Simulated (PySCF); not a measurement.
# GeS: bond curves at several levels of theory

What are the lowest state that PBE0 finds, the bond length, vibrational wavenumber and bond energy of GeS, and how much do these hang on the method?

Method: Ge 6-31G(d,p), S 6-31G(d,p), no relativity; program: PySCF 2.14.0.

**1. Input**

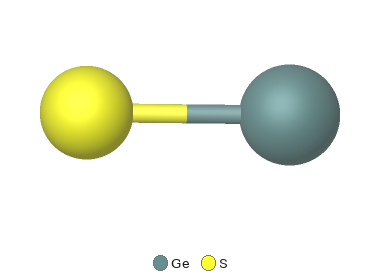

The two atoms at the starting distance (germanium teal, sulfur yellow).

Settings of the job:

```yaml
atoms: Ge, S
charge: 0
basis: Ge 6-31G(d,p), S 6-31G(d,p)
Hamiltonian: no relativity
basis_functions: 50
electrons_treated: 48
masses_in_u: 73.9212, 31.9721
levels: PBE0, PBE, r²SCAN, r²SCANh, LDA, PW91, HF, MP2, SCS-MP2, CCSD, CCSD(T)
grid: 80 radial by 434 angular points
occupations: held fixed by the projection of orbital angular momentum
dissociation_limit: Ge + S, each in its ground configuration
starting_distance_in_angstrom: 2.145
values_of_2S_to_try: 0, 2, 4
```

Started as:

```console
> OMP_NUM_THREADS=1 python dia.py task.json out
```

The runs that follow: The PBE0 curve of the state that the search chose; Higher solutions at PBE0; PBE (GGA); r²SCAN; r²SCANh; LDA; PW91; RHF (mean field); MP2 and coupled cluster.

Before running it: what results should come out? Wanted: for each run, Re; ωe; De; μ.

As calculated:

Lowest PBE0 solution found, without spin–orbit coupling: ¹Σ⁺ (singlet), closed shell. State 2 has its PBE0 minimum 2.58 eV higher. The other levels ran on the lowest alone.

```
      level    Re (Å)  ωe (cm⁻¹)  De (eV)  μ (D)
        RHF     2.002        630     3.09  -2.77
    RHF-MP2     2.028        585     5.21    n/a
RHF-SCS-MP2     2.029        585     5.04    n/a
   RHF-CCSD     2.025        593     4.84    n/a
RHF-CCSD(T)     2.039        567     5.11    n/a
        LDA     2.028        568     6.76  -1.78
        PBE     2.050        551     5.86  -1.97
       PW91     2.049        551     5.88  -1.94
     r²SCAN     2.029        576     5.67  -2.00
    r²SCANh     2.022        586     5.54  -2.07
       PBE0     2.023        587     5.50  -2.17
   measured  2.012086      575.8      n/a    n/a
```

De is counted to Ge + S in their ground configurations. A positive dipole means Ge(−)S(+).

Measured values: Huber and Herzberg, Constants of Diatomic Molecules, 1979.

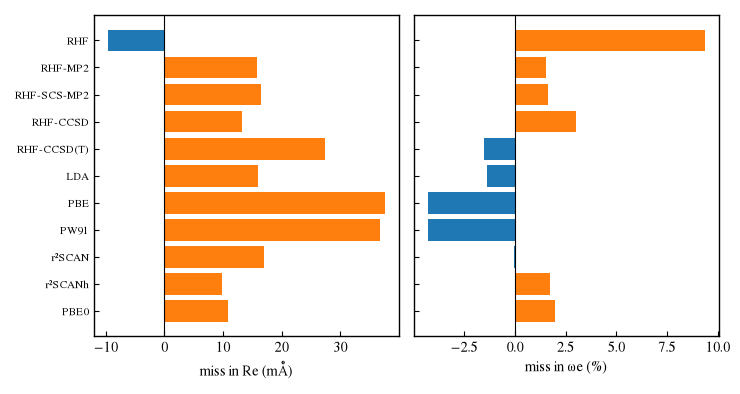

How far each level lies from the measured constants.

What this shows: Judged by the measured constants: best bond length RHF and r²SCANh (10 mÅ off), worst PBE (+38 mÅ); best wavenumber r²SCAN (0.0 %), worst RHF (+9.4 %). Hartree–Fock falls on the short and stiff side, its usual fault. PBE gives a bond that is too long and too soft, as GGAs tend to. In a basis this small the correlated methods are far from their limit, so the ranking is that of method and basis together. Of the levels with a De here, RHF gives the least (3.09 eV) and LDA the most (6.76 eV).

Correlated steps freeze 14 core orbitals. T1 is 0.023 near the minimum (highest on the curve 0.045), which may point to more than one leading configuration.

**Sources of the measured values.**

From Huber and Herzberg, Constants of Diatomic Molecules, 1979, for the gas: bond length Re 2.01209 Å; harmonic wavenumber ωe 575.8 cm⁻¹.
